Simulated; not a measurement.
# One shape, several levels: singlet CH−

Aim: a comparison of 6 runs (revPBE/3-21G, B3LYP/6-311G**, BHLYP/6-311G**, r2SCAN0/6-311G**, revPBE/6-311G**, MP2/6-311G**) of singlet CH−. 

The calculation is run with an electronic-structure code.

55 further runs of the same task are left out: 2 that didn't finish, 53 set aside as unsound or not needed.

**Experimental background.**

**Q: What was measured, and how?**

A: Both sources treat gas-phase CH. One fits rovibronic lines from laboratory and stellar spectra together [1]. The other records the C²Σ⁺–X²Π bands by pulsed cavity ring-down spectroscopy in a supersonic acetylene/argon slit-jet plasma, and fits them jointly with earlier lines [2]. Uncertainties on the fitted constants are one standard deviation. Values are for ¹²CH unless ¹³CH is named.

**Q: How long is the bond?**

A: In the X²Π ground state the equilibrium length is 1.1198 Å [1]. It is 1.1037 Å in A²Δ and 1.1637 Å in B²Σ⁻ [1]; the last appears to rest on two fitted levels, v = 0 and 1.

For C²Σ⁺ the sources disagree: 1.12777 Å [1] against 1.115798 ± 0.000017 Å [2]. The second is consistent with the equilibrium rotational constant of 14.5634 ± 0.0004 cm⁻¹ [2]. The first is the length that follows from the v = 0 constant, so it appears to be an r₀ value listed as r_e, and the shorter length is the one to compare with a computed minimum.

**Q: What are the rotational constants of the individual levels?**

A: For v = 0 they are 14.19225 ± 0.00006 cm⁻¹ in X²Π, 14.57906 ± 0.00006 cm⁻¹ in A²Δ and 12.6403 ± 0.0002 cm⁻¹ in B²Σ⁻ [1]. Ground-state ¹³CH has 14.1084 ± 0.0001 cm⁻¹ [1].

For C²Σ⁺, v = 0, the two fits give 14.25572 ± 0.00009 cm⁻¹ [1] and 14.25556 ± 0.00004 cm⁻¹ [2], the latter from a larger set of lines. The constant falls to 13.5144 ± 0.0003 cm⁻¹ in v = 1 and 12.6058 ± 0.0004 cm⁻¹ in v = 2 [2].

**Q: What are the vibrational frequencies?**

A: The ground-state fundamental lies at 2732.979 ± 0.001 cm⁻¹, and at 2725.167 ± 0.002 cm⁻¹ in ¹³CH [1]. The harmonic frequency of the ground state is 2860.92 cm⁻¹ [1]. Anharmonicity thus lowers the fundamental by 128 cm⁻¹, and a harmonic calculation is to be set against the higher figure.

The harmonic frequency is 2923.38 cm⁻¹ in A²Δ [1]. In C²Σ⁺ it is 2853.17 cm⁻¹ [1] or 2853.42 ± 0.03 cm⁻¹ [2].

**Q: What are the electronic and dissociation energies?**

A: Measured between potential minima, A²Δ lies 23148.74 cm⁻¹ above the ground state [1]. C²Σ⁺ lies 31809.64 cm⁻¹ [1] or 31809.54 ± 0.01 cm⁻¹ [2] above it. The C–X origin between the v = 0 levels is at 31791.6484 ± 0.0006 cm⁻¹ [2].

The spin-orbit constant for v = 0 is 28.143 ± 0.008 cm⁻¹ in ground-state ¹³CH and −1.102 ± 0.001 cm⁻¹ in A²Δ of ¹²CH [1].

The ground-state well depth D_e is 29374 ± 10 cm⁻¹, quoted from earlier work [1]. The dissociation energy from the lowest level, D₀, is given as 27960 ± 10 cm⁻¹ [1]. The two differ by the zero-point energy and do not appear to be independent determinations.

Sources

[1] "CH in stellar atmospheres: an extensive linelist" (2014, arXiv:1410.4005)
[2] "Cavity Ring-down UV spectroscopy of the C$^2\Sigma^+$-X$^2\Pi$ electronic transition of CH" (2019, arXiv:1905.00251)

The runs below aren't set against these values.

## 1. The system as given

The species is CH− (2 atoms), meant as a singlet with charge -1. As SMILES of the parent species, `[CH]`. The shape is that of a PBE0-D4/def2-TZVP optimisation. That shape belongs to the parent species and isn't relaxed for this state.

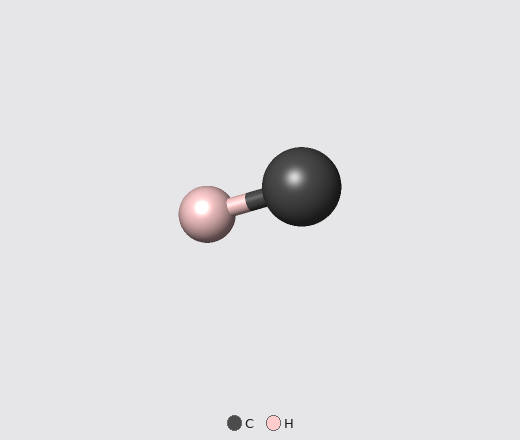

Viewed from a chosen angle; carbon dark grey, hydrogen pink.

## 2. The energy at revPBE/3-21G (run 1)

Input file run.yaml:

```yaml
crystal:
  periodic: [false, false, false]
  atoms:
    - symbol: C
      position_ang: [0.000000, 0.000000, -0.004060]
    - symbol: H
      position_ang: [-0.000000, -0.000000, 1.118400]
basis:
  gaussian:
    orbitals: 3-21G.json
total_charge: -1
magnetization:
  spin_polarized: false
hamiltonian:
  xc: {name: revPBE}
accuracy: high
```

The basis set 3-21G is read from a file made from the Basis Set Exchange's data (not shown).

Command:

```sh
dft run run.yaml --threads 1 --pin off --max-ram 3480MiB --events-out events.jsonl --progress --plain --runs-dir runs
```

What it wrote:

```text
Warning: RAYON_NUM_THREADS=1 ignored (pool sized by the plan → 1); use --threads N
Functional definition: revPBE
  name "revPBE"
  parameter kappa = 1.245
  parameter beta = 0.06672455060314922
  exchange = pbe_x(kappa = kappa, mu = beta*pi^2/3)
  correlation = pbe_c(beta = beta)
210 factors; integrals over basis functions are off by at most 3.2e-9 eV
mean field evaluation 1: about -1038.7092 eV, gradient 5.1e0 eV
mean field evaluation 2: about -1038.7824 eV, gradient 3.1e0 eV
mean field evaluation 4: about -1038.8109 eV, gradient 4.9e-1 eV
mean field evaluation 8: about -1038.8077 eV, gradient 2.7e-1 eV
mean field evaluation 16: about -1038.8051 eV, gradient 6.8e-1 eV
mean field evaluation 32: about -1038.8053 eV, gradient 6.3e-1 eV
mean field -1038.80675540 eV, -38.1754441325 hartree, gradient 1.5e-8 eV, S^2 0.000000; 1 other end points of the search recorded, 0 dependent functions left out
reference -1038.80675680 eV, -38.1754441839 hartree; 4, 4 occupied and 7, 7 virtual orbitals, 210 factors
Total energy: -1038.80675680 eV, -38.1754441839 hartree
```

Run time: 0.38 s. Hardware: 1 thread of Arm Neoverse V1, shared host.

## 3. The energy at B3LYP/6-311G(d,p) (run 2)

Input file run.yaml:

```yaml
crystal:
  periodic: [false, false, false]
  atoms:
    - symbol: C
      position_ang: [0.000000, 0.000000, -0.004060]
    - symbol: H
      position_ang: [-0.000000, -0.000000, 1.118400]
basis:
  gaussian: {orbitals: 6-311G_st__st_.json}
total_charge: -1
magnetization: {spin_polarized: false, initial_magnetization: 0}
hamiltonian: {xc: {name: B3LYP}}
accuracy: high
```

The basis set 6-311G** is read from a file made from the Basis Set Exchange's data (not shown).

Command:

```sh
dft run run.yaml --threads 1 --pin off --max-ram 3480MiB --events-out events.jsonl --progress --plain --runs-dir runs
```

What it wrote:

```text
Warning: RAYON_NUM_THREADS=1 ignored (pool sized by the plan → 1); use --threads N
Functional definition: B3LYP
  name "B3LYP"
  parameter a0 = 0.2
  parameter ax = 0.72
  parameter ac = 0.81
  exchange = (1 - a0 - ax)*slater_x + ax*b88_x + a0*exact_x
  correlation = (1 - ac)*vwn_rpa_c + ac*lyp_c
362 factors; integrals over basis functions are off by at most 1.1e-8 eV
mean field evaluation 1: about -1046.2956 eV, gradient 8.0e0 eV
mean field evaluation 2: about -1046.3274 eV, gradient 6.8e0 eV
mean field evaluation 4: about -1046.4504 eV, gradient 1.4e-1 eV
mean field evaluation 8: about -1046.4458 eV, gradient 6.7e-3 eV
mean field evaluation 16: about -1046.4458 eV, gradient 4.4e-8 eV
mean field -1046.44580445 eV, -38.4561740071 hartree, gradient 2.0e-8 eV, S^2 0.000000; 0 other end points of the search recorded, 0 dependent functions left out
reference -1046.44582876 eV, -38.4561749004 hartree; 4, 4 occupied and 20, 20 virtual orbitals, 362 factors
Total energy: -1046.44582876 eV, -38.4561749004 hartree
```

Run time: 0.44 s. Hardware: 1 thread of Arm Neoverse V1, shared host.

## 4. A single-point energy at BHLYP/6-311G(d,p) (run 3)

Input file input.yaml:

```yaml
crystal:
  periodic: [false, false, false]
  atoms:
    - {symbol: C, position_ang: [0.000000, 0.000000, -0.004060]}
    - {symbol: H, position_ang: [-0.000000, -0.000000, 1.118400]}
basis:
  gaussian:
    orbitals: 6-311G_st__st_.json
total_charge: -1
hamiltonian:
  xc: {name: BHLYP}
accuracy: high
```

The basis set 6-311G** is read from a file made from the Basis Set Exchange's data (not shown).

Command:

```sh
dft run input.yaml --threads 1 --pin off --max-ram 3480MiB --events-out events.jsonl --progress --plain --runs-dir runs
```

What it wrote:

```text
Warning: RAYON_NUM_THREADS=1 ignored (pool sized by the plan → 1); use --threads N
Functional definition: BHLYP
  name "BHLYP"
  parameter a = 0.5
  exchange = (1 - a)*b88_x + a*exact_x
  correlation = lyp_c
362 factors; integrals over basis functions are off by at most 1.1e-8 eV
mean field evaluation 1: about -1045.3290 eV, gradient 1.0e1 eV
mean field evaluation 2: about -1045.5619 eV, gradient 6.5e0 eV
mean field evaluation 4: about -1045.6712 eV, gradient 6.6e-1 eV
mean field evaluation 8: about -1045.6702 eV, gradient 1.2e-2 eV
mean field evaluation 16: about -1045.6702 eV, gradient 1.2e-8 eV
mean field -1045.67017973 eV, -38.4276703244 hartree, gradient 4.3e-9 eV, S^2 0.000000; 0 other end points of the search recorded, 0 dependent functions left out
reference -1045.67019666 eV, -38.4276709465 hartree; 4, 4 occupied and 20, 20 virtual orbitals, 362 factors
Total energy: -1045.67019666 eV, -38.4276709465 hartree
```

Wall time 0.42 s (1 thread of Arm Neoverse V1, shared host).

Runs 4 to 5 aren't shown in full; the table further down has their settings and results.

## 5. The energy at MP2/6-311G(d,p) (run 6)

Input file job.yaml:

```yaml
crystal:
  periodic: [false, false, false]
  atoms:
    - {symbol: C, position_ang: [0.000000, 0.000000, -0.004060]}
    - {symbol: H, position_ang: [-0.000000, -0.000000, 1.118400]}
basis:
  gaussian:
    orbitals: 6-311G_st__st_.json
accuracy: high
correlation:
  method: mp2
  frozen_orbitals: {C: 1, H: 0}
total_charge: -1
```

The basis set 6-311G** is read from a file made from the Basis Set Exchange's data (not shown).

Command:

```sh
dft run job.yaml --threads 1 --pin off --max-ram 3480MiB --events-out events.jsonl --progress --plain --runs-dir runs
```

What it wrote (excerpt; [...] marks lines left out):

```text
Warning: RAYON_NUM_THREADS=1 ignored (pool sized by the plan → 1); use --threads N
Functional definition: HF
  name "HF"
[...]
362 factors; integrals over basis functions are off by at most 1.1e-8 eV
[...]
mean field -1039.31728915 eV, -38.1942059015 hartree, gradient 1.7e-8 eV, S^2 0.000000; 2 other end points of the search recorded, 0 dependent functions left out; unrestricted orbitals would lower it
unrestricted determinant -1040.82054689 eV, -38.2494496045 hartree, S^2 1.0076
1 core orbitals not correlated: weight in the atoms' cores, before any rotation towards them, 1.000 or more for the frozen orbitals, at most 0.000 for the correlated occupied ones
reference -1039.31728915 eV, -38.1942059015 hartree; 3, 3 occupied and 20, 20 virtual orbitals, 362 factors
second order -3.13211699 eV of doubles, -0.00000000 eV of singles
Total energy: -1042.44940613 eV, -38.3093090778 hartree
```

Run time: 0.14 s. Hardware: 1 thread of Arm Neoverse V1, shared host.

## 6. The series

```
run             level  frozen core orbitals  energy (Eh)  wall time
  1      revPBE/3-21G                     –   -38.175444     0.38 s
  2    B3LYP/6-311G**                     –   -38.456175     0.44 s
  3    BHLYP/6-311G**                     –   -38.427671     0.42 s
  4  r2SCAN0/6-311G**                     –   -38.413690     0.98 s
  5   revPBE/6-311G**                     –   -38.436869     0.66 s
  6      MP2/6-311G**                     1   -38.309309     0.14 s
```

## 7. Summary of results

| quantity | value |
| --- | --- |
| run 6: total energy | -38.30931 Eh |
| run 6: correlation energy (1 core orbital frozen) | -115.1 mEh |

Totals of different functionals can't be ranked against each other. In run 6 the log says that unrestricted orbitals would lower the reference, so the values rest on an unstable closed-shell determinant (other closed-shell runs at this shape may share the fault). All runs together took 3 s, the longest 0.98 s.
